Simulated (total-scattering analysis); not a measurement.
# Which pairs make the peaks of G(r)? The case of liquid K(F₀.₄₃,Cl₀.₃₅,Br₀.₂₁)

512 atoms of liquid K(F₀.₄₃,Cl₀.₃₅,Br₀.₂₁) at 1590 K were simulated by classical molecular dynamics, Lennard-Jones and Coulomb ion parameters for SPC/E (Joung and Cheatham, J. Phys. Chem. B 112, 9020 (2008)), full charges. The density is 1.35 g/cm³. All curves are averages over 5.2 ps.

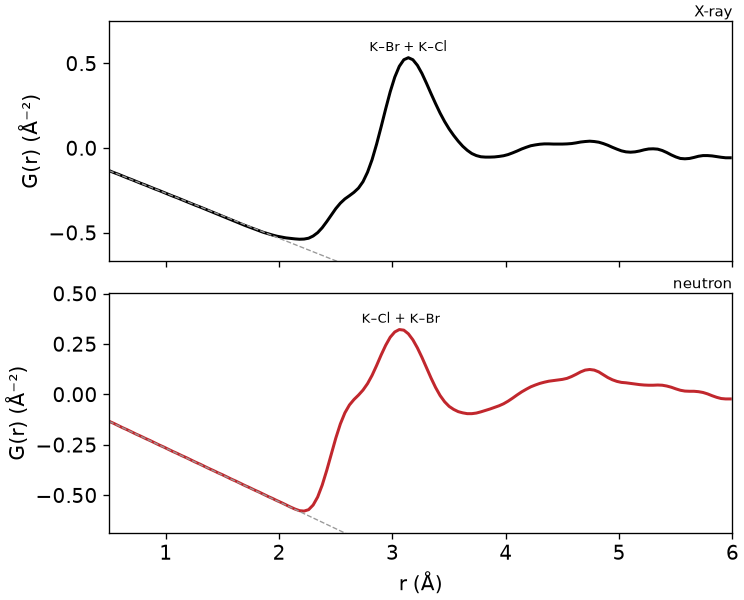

In the X-ray curve the peak at 3.14 Å comes mainly from K–Br and K–Cl pairs together. In the neutron curve the peak at 3.07 Å comes mainly from K–Cl and K–Br pairs together. X-rays bring out K–K (27 % of their weight at Q = 0, 11 % for neutrons), neutrons Cl–F (14 % against 4 %). At small r no two atoms meet, and G(r) follows −4πρ₀r (dashed) with ρ₀ = 0.0212 atoms per Å³. Measured curves are checked by that slope. The curves include the broadening of a measurement up to Q = 25 Å⁻¹ with a Lorch window.

Measured cost: 1.9 min on 1 thread of Intel Xeon Platinum 8488C (Sapphire Rapids), shared host (LAMMPS, dynamics of 58500 steps in all, K256Br55Cl90F111, 512 atoms).
